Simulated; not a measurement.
# Neighbours in KPH₂O₄, shell by shell

KPH₂O₄, orthorhombic, space group Fdd2 (No. 43), a = 10.518 Å, b = 10.603 Å and c = 6.946 Å. Cell and atoms were relaxed with r²SCAN.

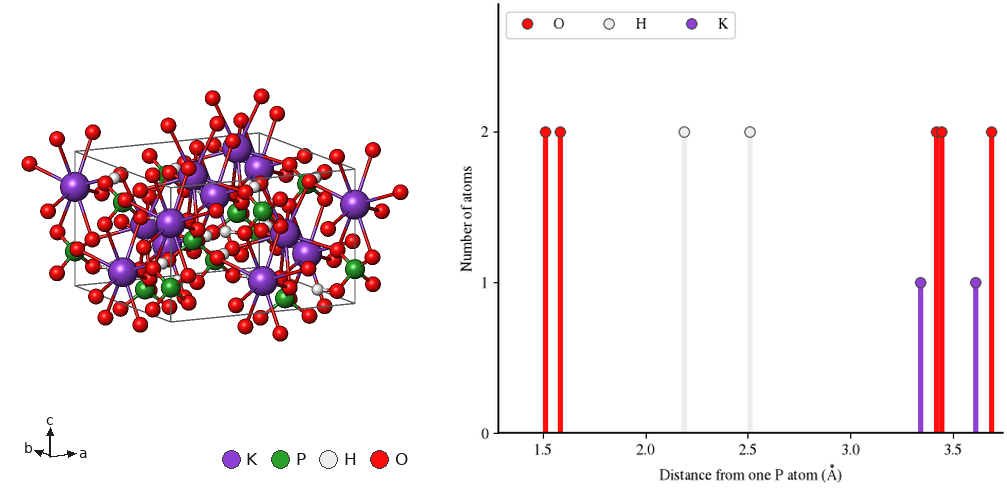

Counting outward from one P, the atoms come in shells: 2 O at 1.51 Å, 2 O at 1.58 Å, 2 H at 2.19 Å and 2 H at 2.51 Å. A pair distribution function has its peaks at these distances, each broadened by the atoms' motion.

| distance (Å) | element | atoms |
| --- | --- | --- |
| 1.512 | O | 2 |
| 1.584 | O | 2 |
| 2.188 | H | 2 |
| 2.509 | H | 2 |
| 3.338 | K | 1 |
| 3.419 | O | 2 |
| 3.441 | O | 2 |
| 3.609 | K | 1 |
| 3.687 | O | 2 |

Cost of the run (cell relaxation, r2SCAN, KPH2O4, 16 atoms, k-mesh 4×4×4, cutoff 500 eV): 13 s of wall time on 1 × NVIDIA GB200 (shared by up to 2 runs) with 16 threads of Arm Neoverse V2, shared host.
